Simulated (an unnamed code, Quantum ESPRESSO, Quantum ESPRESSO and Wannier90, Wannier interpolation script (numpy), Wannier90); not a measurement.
# Berry curvature and Hall response of Fe4N

Aim: the intrinsic anomalous Hall and Nernst conductivities of Fe4N, and how far they are converged.

Program: Quantum ESPRESSO and Wannier90. Level of theory: PBE, plane waves, spinors with spin–orbit coupling; Wannier interpolation. Results are calculated unless marked as measured.

### Step 1. Set-up

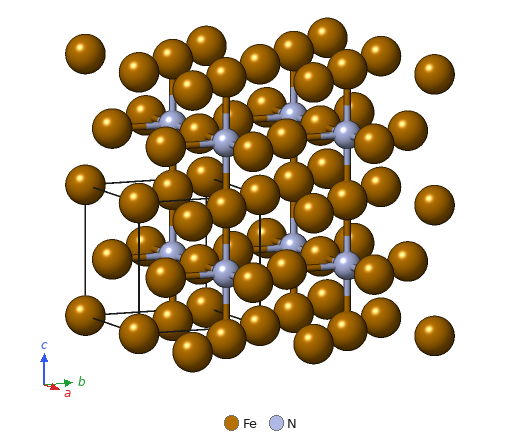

Start, viewed slightly off an axis; iron orange, nitrogen light blue. 2×2×2 cells are drawn. Some periodic images of atoms are drawn too.

The cell is taken from the Materials Project. The cell comes from a database of computed structures and need not be a phase that has been made.

### Step 2. SCF on spinors

Anomalous and spin Hall currents need spin–orbit coupling here, so the states are spinors from the start. The run fixes the density and the energy scale for the windows of the Wannier step. With the coupling on, the direction of the moments lowers the symmetry and decides which components may be finite.

Starting order: parallel moments, majority spin along (0.71, 0.71, 0.00).

Input file scf.in:

```
&control
  calculation = 'scf', prefix = 'w', outdir = './tmp', pseudo_dir = './pseudo'
/
&system
  ibrav = 0, nat = 5, ntyp = 2
  ecutwfc = 77
  occupations = 'smearing', smearing = 'fd', degauss = 0.003675
  nbnd = 115
  noncolin = .true., lspinorb = .true.
  starting_magnetization(1) = 0.263, angle1(1) = 90.0000, angle2(1) = 45.0000
/
&electrons
  conv_thr = 1e-09, mixing_beta = 0.4, mixing_mode = 'plain', electron_maxstep = 100
/
CELL_PARAMETERS angstrom
 3.67367300 0.00000000 0.00000000
 0.00000000 3.67367300 0.00000000
 0.00000000 0.00000000 3.67367300
ATOMIC_SPECIES
 Fe 1.0 Fe.upf
 N 1.0 N.upf
ATOMIC_POSITIONS crystal
 Fe 0.00000000 0.50000000 0.50000000
 Fe 0.50000000 0.50000000 0.00000000
 Fe 0.50000000 0.00000000 0.50000000
 Fe 0.00000000 0.00000000 0.00000000
 N 0.50000000 0.50000000 0.50000000
K_POINTS automatic
 6 6 6 0 0 0
```

Run with:

```bash
$ OMP_NUM_THREADS=1 mpirun -n 4 pw.x -nk 4 -in scf.in > scf.out
```

Log:

```text
[excerpt: banner, timings and solver notes left out]
Program PWSCF v.7.5 starts
     bravais-lattice index     =            0
     lattice parameter (alat)  =       6.9422  a.u.
     unit-cell volume          =     334.5785 (a.u.)^3
     number of atoms/cell      =            5
     number of atomic types    =            2
     number of electrons       =        69.00
     number of Kohn-Sham states=          115
     kinetic-energy cutoff     =      77.0000  Ry
     charge density cutoff     =     308.0000  Ry
     scf convergence threshold =      1.0E-09
     mixing beta               =       0.4000
     number of iterations used =            8  plain     mixing
     Exchange-correlation= PBE
                           (   1   4   3   4   0   0   0)
     Noncollinear calculation with spin-orbit
     celldm(1)=   6.942236  celldm(2)=   0.000000  celldm(3)=   0.000000
     celldm(4)=   0.000000  celldm(5)=   0.000000  celldm(6)=   0.000000
     crystal axes: (cart. coord. in units of alat)
               a(1) = (   1.000000   0.000000   0.000000 )
               a(2) = (   0.000000   1.000000   0.000000 )
               a(3) = (   0.000000   0.000000   1.000000 )
     reciprocal axes: (cart. coord. in units 2 pi/alat)
               b(1) = (  1.000000  0.000000  0.000000 )
               b(2) = (  0.000000  1.000000  0.000000 )
               b(3) = (  0.000000  0.000000  1.000000 )
     PseudoPot. # 1 for Fe read from file:
     ./pseudo/Fe.upf
     Pseudo is Norm-conserving + core correction, Zval = 16.0
     Generated using ONCVPSP code by D. R. Hamann
     PseudoPot. # 2 for N  read from file:
     ./pseudo/N.upf
     Pseudo is Norm-conserving + core correction, Zval =  5.0
     Generated using ONCVPSP code by D. R. Hamann
     atomic species   valence    mass     pseudopotential
     Fe               16.00     1.00000     Fe( 1.00)
     N                 5.00     1.00000     N ( 1.00)
      8 Sym. Ops., with inversion, found
   Cartesian axes
     site n.     atom                  positions (alat units)
         1        Fe     tau(   1) = (   0.0000000   0.5000000   0.5000000  )
         2        Fe     tau(   2) = (   0.5000000   0.5000000   0.0000000  )
         3        Fe     tau(   3) = (   0.5000000   0.0000000   0.5000000  )
         4        Fe     tau(   4) = (   0.0000000   0.0000000   0.0000000  )
         5        N      tau(   5) = (   0.5000000   0.5000000   0.5000000  )
     number of k points=    52  Fermi-Dirac smearing, width (Ry)=  0.0037
[... cut ...]
    27.2256  28.0297  28.5911  29.2211  29.4777  30.1682  32.6150  32.9792
    35.5049  35.8296  36.7330  36.9024  37.0213  37.2617  37.5182  37.7695
    37.9906  38.2591  38.2996  38.7280  38.9131  39.2087  40.3737  40.4183
    40.6738  40.7346  40.9286
          k =-0.5000 0.5000 0.3333 (  3808 PWs)   bands (ev):
   -69.5209 -69.1985 -69.1981 -69.1981 -66.8482 -66.8479 -66.8479 -66.3248
   -36.3324 -36.1808 -36.0783 -36.0237 -35.8578 -35.7132 -35.5690 -35.5020
   -35.1632 -34.8807 -34.8380 -34.7553 -33.4797 -33.2855 -33.2173 -32.8552
   -32.7306 -32.7044 -32.5705 -32.3988 -32.2810 -32.2344 -32.1489 -31.8095
     2.6119   2.7513   9.9315   9.9317  10.3712  10.5130  10.5132  10.9724
    14.1358  14.9699  14.9701  15.0138  15.3178  16.0092  16.1680  16.1801
    16.2218  16.3327  16.6905  16.6913  16.8629  17.0317  17.0323  17.1909
    17.6781  17.6782  17.7738  17.9848  17.9899  18.0158  18.0621  18.1518
    18.4430  18.4508  18.6384  18.7507  18.9376  18.9396  19.0015  19.2263
    20.4930  20.4935  20.5144  20.6817  20.9142  21.0121  21.1594  21.1630
    21.5725  22.0198  22.0210  22.9200  23.6829  23.6835  25.2213  26.6774
    27.6173  28.3793  29.2253  29.2255  30.1698  30.1698  31.7133  32.0124
    36.8357  36.8360  36.8997  36.8998  37.0248  37.0474  37.8248  38.4024
    38.6114  38.7482  39.0660  39.2424  39.9496  39.9514  40.2897  40.2915
    40.5996  40.5999  40.8370
     the Fermi energy is    19.1060 ev
!    total energy              =   -1023.31088681 Ry
     estimated scf accuracy    <          2.6E-10 Ry
     smearing contrib. (-TS)   =      -0.00330779 Ry
     internal energy E=F+TS    =   -1023.30757902 Ry
     The total energy is F=E-TS. E is the sum of the following terms:
     one-electron contribution =    -416.92506072 Ry
     hartree contribution      =     253.99254510 Ry
     xc contribution           =    -148.76160409 Ry
     ewald contribution        =    -711.61345931 Ry
     total magnetization       =     6.58     6.58    -0.00 Bohr mag/cell
     absolute magnetization    =     9.68 Bohr mag/cell
     convergence has been achieved in  18 iterations
     XML data file, charge density, pseudopotentials, collected wavefunctions
     Called by init_run:
     Called by electrons:
     Called by c_bands:
     Called by *egterg:
     Called by h_psi:
                                        0.00s GPU  (     759 calls)
     General routines
     Parallel routines
=------------------------------------------------------------------------------=
   JOB DONE.
=------------------------------------------------------------------------------=
=------------------------------------------------------------------------------=
   JOB DONE.
=------------------------------------------------------------------------------=
```

It took 6.4 min on 4 MPI ranks of Arm Neoverse V1, shared host; 26 min of CPU time.

Read from the output:

```yaml
fermi_energy: 19.11 eV
magnetization: 6.58, 6.58, 0 μB
absolute_magnetization: 9.68 μB
```

Spin moment in the sphere by atom:

| atom | x (μB) | y (μB) | z (μB) | size |
| --- | --- | --- | --- | --- |
| Fe1 | 1.39 | 1.39 | 0.00 | 1.97 |
| Fe2 | 1.39 | 1.39 | 0.00 | 1.97 |
| Fe3 | 1.39 | 1.39 | 0.00 | 1.97 |
| Fe4 | 1.89 | 1.89 | 0.00 | 2.67 |
| N5 | 0.02 | 0.02 | 0.00 | 0.03 |

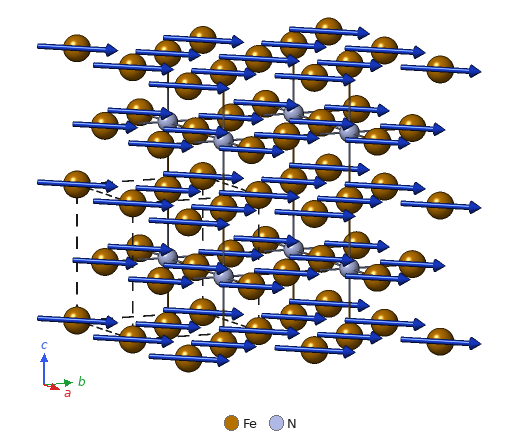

Spin moment in the sphere as arrows, the longest 2.67 μB. 2×2×2 cells are drawn. Some periodic images of atoms are drawn too.

The run ends ferromagnetic, in the typed pattern.

### Step 3. States along a path

A path that lies mostly off the mesh serves as the test of the interpolation.

Input file bands.in:

```
&control
  calculation = 'bands', prefix = 'w', outdir = './tmp', pseudo_dir = './pseudo', verbosity = 'low'
/
&system
  ibrav = 0, nat = 5, ntyp = 2
  ecutwfc = 77
  occupations = 'smearing', smearing = 'fd', degauss = 0.003675
  nbnd = 115
  noncolin = .true., lspinorb = .true.
  starting_magnetization(1) = 0.263, angle1(1) = 90.0000, angle2(1) = 45.0000
/
&electrons
  conv_thr = 1e-09, mixing_beta = 0.4, mixing_mode = 'plain', electron_maxstep = 100, diago_full_acc = .true.
/
CELL_PARAMETERS angstrom
 3.67367300 0.00000000 0.00000000
 0.00000000 3.67367300 0.00000000
 0.00000000 0.00000000 3.67367300
ATOMIC_SPECIES
 Fe 1.0 Fe.upf
 N 1.0 N.upf
ATOMIC_POSITIONS crystal
 Fe 0.00000000 0.50000000 0.50000000
 Fe 0.50000000 0.50000000 0.00000000
 Fe 0.50000000 0.00000000 0.50000000
 Fe 0.00000000 0.00000000 0.00000000
 N 0.50000000 0.50000000 0.50000000
K_POINTS crystal_b
6
 0.00000000 0.00000000 0.00000000 10
 0.00000000 0.50000000 0.00000000 10
 0.50000000 0.50000000 0.00000000 10
 0.00000000 0.00000000 0.00000000 10
 0.50000000 0.50000000 0.50000000 10
 0.00000000 0.50000000 0.00000000 10
```

Run with:

```bash
$ OMP_NUM_THREADS=1 mpirun -n 4 pw.x -nk 4 -in bands.in > bands.out
```

Log:

```text
[excerpt: banner, timings and solver notes left out]
[banner, memory and clock lines left out]
     bravais-lattice index     =            0
     lattice parameter (alat)  =       6.9422  a.u.
     unit-cell volume          =     334.5785 (a.u.)^3
     number of atoms/cell      =            5
     number of atomic types    =            2
     number of electrons       =        69.00
     number of Kohn-Sham states=          115
     kinetic-energy cutoff     =      77.0000  Ry
     charge density cutoff     =     308.0000  Ry
     Exchange-correlation= PBE
[...]
18.4135  18.4414  18.4625  18.8840  19.2102  19.2117  19.2493  19.5070
    19.5497  19.9061  20.0858  20.5282  20.5667  20.7871  20.9549  21.3596
    21.9627  22.9229  23.3993  24.2840  25.9557  26.0231  26.9074  26.9635
    28.1849  28.4962  29.1617  29.3502  29.5875  29.6035  30.2372  30.2527
    32.6800  33.4788  33.5009  33.9339  36.0180  36.1179  36.6517  36.6632
    36.7617  37.3247  37.5285  38.1238  40.2127  40.6559  41.0319  41.1518
    41.5489  41.6168  41.9806
     XML data file, pseudopotentials, collected wavefunctions
                                        0.00s GPU  (     491 calls)
                                        0.00s GPU  (     491 calls)
```

Elapsed: 3 min, on 4 MPI ranks; 12 min of CPU time.

### Step 4. States on the Wannier mesh

This interface needs every point of a uniform mesh, without symmetry, and many empty states for the outer window.

Input file nscf.in:

```
&control
  calculation = 'nscf', prefix = 'w', outdir = './tmp', pseudo_dir = './pseudo', verbosity = 'low'
/
&system
  ibrav = 0, nat = 5, ntyp = 2
  ecutwfc = 77
  occupations = 'smearing', smearing = 'fd', degauss = 0.003675
  nbnd = 194
  noncolin = .true., lspinorb = .true.
  starting_magnetization(1) = 0.263, angle1(1) = 90.0000, angle2(1) = 45.0000
  nosym = .true., noinv = .true.
/
&electrons
  conv_thr = 1e-09, mixing_beta = 0.4, mixing_mode = 'plain', electron_maxstep = 100, diago_full_acc = .true.
/
CELL_PARAMETERS angstrom
 3.67367300 0.00000000 0.00000000
 0.00000000 3.67367300 0.00000000
 0.00000000 0.00000000 3.67367300
ATOMIC_SPECIES
 Fe 1.0 Fe.upf
 N 1.0 N.upf
ATOMIC_POSITIONS crystal
 Fe 0.00000000 0.50000000 0.50000000
 Fe 0.50000000 0.50000000 0.00000000
 Fe 0.50000000 0.00000000 0.50000000
 Fe 0.00000000 0.00000000 0.00000000
 N 0.50000000 0.50000000 0.50000000
K_POINTS crystal
64
 0.0000000000 0.0000000000 0.0000000000 0.01562500
 0.0000000000 0.0000000000 0.2500000000 0.01562500
 0.0000000000 0.0000000000 0.5000000000 0.01562500
 ... (the rest of the uniform mesh)
```

Run with:

```bash
$ OMP_NUM_THREADS=1 mpirun -n 4 pw.x -nk 4 -in nscf.in > nscf.out
```

Log:

```text
[excerpt: banner, timings and solver notes left out]
[banner, memory and clock lines left out]
     bravais-lattice index     =            0
     lattice parameter (alat)  =       6.9422  a.u.
     unit-cell volume          =     334.5785 (a.u.)^3
     number of atoms/cell      =            5
     number of atomic types    =            2
     number of electrons       =        69.00
     number of Kohn-Sham states=          194
     kinetic-energy cutoff     =      77.0000  Ry
     charge density cutoff     =     308.0000  Ry
[...]
61.5412  62.0677  63.6289  63.6706  64.1248  64.1685  64.8476  65.3802
    65.5142  65.6681  65.7274  65.8978  66.3839  66.3991  66.4193  66.4395
    66.8488  66.8850  69.4363  69.7867  69.9684  69.9798  70.4114  70.4205
    71.0743  71.0960  71.4261  71.5485  71.9078  71.9217  71.9312  72.4325
    72.8656  72.8725
     the Fermi energy is    19.0966 ev
     (compare with:    19.1060 eV, computed in scf)
     XML data file, pseudopotentials, collected wavefunctions
                                        0.00s GPU  (     795 calls)
                                        0.00s GPU  (     795 calls)
```

It took 9.8 min on 4 MPI ranks.

### Step 5. The interface to Wannier90

Overlaps between neighbouring points give spreads and the position operator; the spin matrices serve the spin current.

Input file pw2wan.in:

```
&inputpp
  outdir = './tmp', prefix = 'w', seedname = 'w'
  write_mmn = .true., write_amn = .true., write_spn = .true., spn_formatted = .true.
/
```

Run with:

```bash
$ OMP_NUM_THREADS=1 mpirun -n 4 pw2wannier90.x -in pw2wan.in > pw2wannier90.out
```

Log:

```text
[excerpt: banner, timings and solver notes left out]
[banner, memory and clock lines left out]
     Reading nscf_save data
     ./tmp/w.save/
     IMPORTANT: XC functional enforced from input :
     Exchange-correlation= PBE
                           (   1   4   3   4   0   0   0)
     Any further DFT definition will be discarded
     Please, verify this is what you really want
     Reading collected, re-writing distributed wavefunctions
      Spin CASE ( non-collinear )
  Wannier mode is: standalone
  -----------------
  *** Reading nnkp
  -----------------
[...]
0.000000    0.500000    0.500000  1  1  1    1.000000
[... cut ...]
  *** Compute  A projections
  Number of local k points =       64
  AMN calculated
  ---------------
  *** Compute  M
  ---------------
  Number of local k points =       64
  MMN calculated
  ------------------
  *** Compute  Spin
  ------------------
  Number of local k points =       64
  SPIN calculated
  *** Orbital terms are not computed
  *** SHC terms are not computed
  ----------------
  *** Write bands
  ----------------
  *** Plot info is not printed
  *** Parity info is not printed
  ------------
  *** Stop pp
  ------------
     Internal routines:
     Internal routines:
```

Wall time 89 s (4 MPI ranks).

### Step 6. Wannier90

The subspace is chosen for smoothness across the zone with the frozen states kept; with no localisation steps the functions are the projections of the trial orbitals on that subspace.

Input file w.win:

```
num_wann = 80
num_bands = 162
exclude_bands = 1-32
dis_win_max = 71.98
dis_froz_max = 22.11
dis_num_iter = 40
dis_conv_tol = 1e-7
dis_mix_ratio = 0.8
num_iter = 0
conv_tol = 1e-6
conv_window = 4
num_print_cycles = 50
guiding_centres = true
spinors = true
spn_formatted = true
write_u_matrices = true
begin projections
f=0.000000,0.500000,0.500000:s;p;d
f=0.500000,0.500000,0.000000:s;p;d
f=0.500000,0.000000,0.500000:s;p;d
f=0.000000,0.000000,0.000000:s;p;d
f=0.500000,0.500000,0.500000:s;p
end projections
begin unit_cell_cart
ang
 3.67367300 0.00000000 0.00000000
 0.00000000 3.67367300 0.00000000
 0.00000000 0.00000000 3.67367300
end unit_cell_cart
begin atoms_frac
Fe 0.00000000 0.50000000 0.50000000
Fe 0.50000000 0.50000000 0.00000000
Fe 0.50000000 0.00000000 0.50000000
Fe 0.00000000 0.00000000 0.00000000
N 0.50000000 0.50000000 0.50000000
end atoms_frac
mp_grid = 4 4 4
begin kpoints
 0.0000000000 0.0000000000 0.0000000000
 0.0000000000 0.0000000000 0.2500000000
 0.0000000000 0.0000000000 0.5000000000
 ... (the rest of the uniform mesh)
end kpoints
```

Run with:

```bash
$ OMP_NUM_THREADS=1 mpirun -n 4 wannier90.x w > wannier90.out
```

Log:

```text
[excerpt: banners, tables of k-points and intermediate centres left out]
                                    SYSTEM
                                    ------
                              Lattice Vectors (Ang)
                    a_1     3.673673   0.000000   0.000000
                    a_2     0.000000   3.673673   0.000000
                    a_3     0.000000   0.000000   3.673673
                   Unit Cell Volume:      49.57943  (Ang^3)
                        Reciprocal-Space Vectors (Ang^-1)
                    b_1     1.710328   0.000000   0.000000
                    b_2     0.000000   1.710328   0.000000
                    b_3     0.000000   0.000000   1.710328
 *----------------------------------------------------------------------------*
 |   Site       Fractional Coordinate          Cartesian Coordinate (Ang)     |
 +----------------------------------------------------------------------------+
 | fe   1   0.00000   0.50000   0.50000   |    0.00000   1.83684   1.83684    |
 | fe   2   0.50000   0.50000   0.00000   |    1.83684   1.83684   0.00000    |
 | fe   3   0.50000   0.00000   0.50000   |    1.83684   0.00000   1.83684    |
 | fe   4   0.00000   0.00000   0.00000   |    0.00000   0.00000   0.00000    |
 | n    1   0.50000   0.50000   0.50000   |    1.83684   1.83684   1.83684    |
[... cut ...]
  WF centre and spread   62  ( -0.000000, -0.000000,  0.000000 )     1.48361004
  WF centre and spread   63  (  0.000000,  0.000000, -0.000000 )     0.55622054
  WF centre and spread   64  (  0.000000, -0.000000,  0.000000 )     0.55622054
  WF centre and spread   65  ( -0.000000,  0.000000, -0.000000 )     0.54403156
  WF centre and spread   66  (  0.000000,  0.000000,  0.000000 )     0.54403156
  WF centre and spread   67  (  0.000000,  0.000000,  0.000000 )     0.54403156
  WF centre and spread   68  (  0.000000, -0.000000, -0.000000 )     0.54403156
  WF centre and spread   69  ( -0.000000, -0.000000, -0.000000 )     0.55621336
  WF centre and spread   70  (  0.000000,  0.000000,  0.000000 )     0.55621336
  WF centre and spread   71  ( -0.000000, -0.000000,  0.000000 )     0.54402415
  WF centre and spread   72  (  0.000000,  0.000000, -0.000000 )     0.54402415
  WF centre and spread   73  (  1.836836,  1.836837,  1.836836 )     0.61648556
  WF centre and spread   74  (  1.836836,  1.836837,  1.836837 )     0.61648556
  WF centre and spread   75  (  1.836836,  1.836836,  1.836837 )     0.51631920
  WF centre and spread   76  (  1.836836,  1.836837,  1.836837 )     0.51631920
  WF centre and spread   77  (  1.836837,  1.836837,  1.836836 )     0.51632626
  WF centre and spread   78  (  1.836836,  1.836837,  1.836836 )     0.51632626
  WF centre and spread   79  (  1.836837,  1.836836,  1.836837 )     0.51632626
  WF centre and spread   80  (  1.836836,  1.836837,  1.836837 )     0.51632626
  Sum of centres and spreads ( 80.820806, 80.820806, 80.820806 )    74.84013570
         Spreads (Ang^2)       Omega I      =    41.092520887
        ================       Omega D      =     0.000001625
                               Omega OD     =    33.747613189
    Final Spread (Ang^2)       Omega Total  =    74.840135701
 Writing checkpoint file w.chk... done
 *---------------------------------------------------------------------------*
 |                               PLOTTING                                    |
 *---------------------------------------------------------------------------*
 *===========================================================================*
 *===========================================================================*
 All done: wannier90 exiting
```

Wannier90's subspace iteration was stopped at its cap, which is common practice; the check of the interpolation is the first test of the model.

Read from the output:

```
gauge-invariant spread : 41.09 Å²
diagonal spread        : 1.62e-6 Å²
off-diagonal spread    : 33.75 Å²
total spread           : 74.84 Å²
```

[end of part 1 of 3]

[Logs and program files are shortened in this print: banners, set-up blocks, solver, clock and traceback lines can be left out without a mark of their own.]

[Logs are printed without paths, hosts, clocks, repeated set-up lines and the standing remarks that a program may print on its own settings, such as how far it seeks lower states.]

[Hosts, paths, dates, database ids (printed as entryN), source tags and the programs' standing remarks are cut or masked in the printed files.]

[Where a cell is said to come from a database of computed structures, the database is the Materials Project.]

[Lattice constants of own cells that a recipe calls measured were typed without a cited source.]
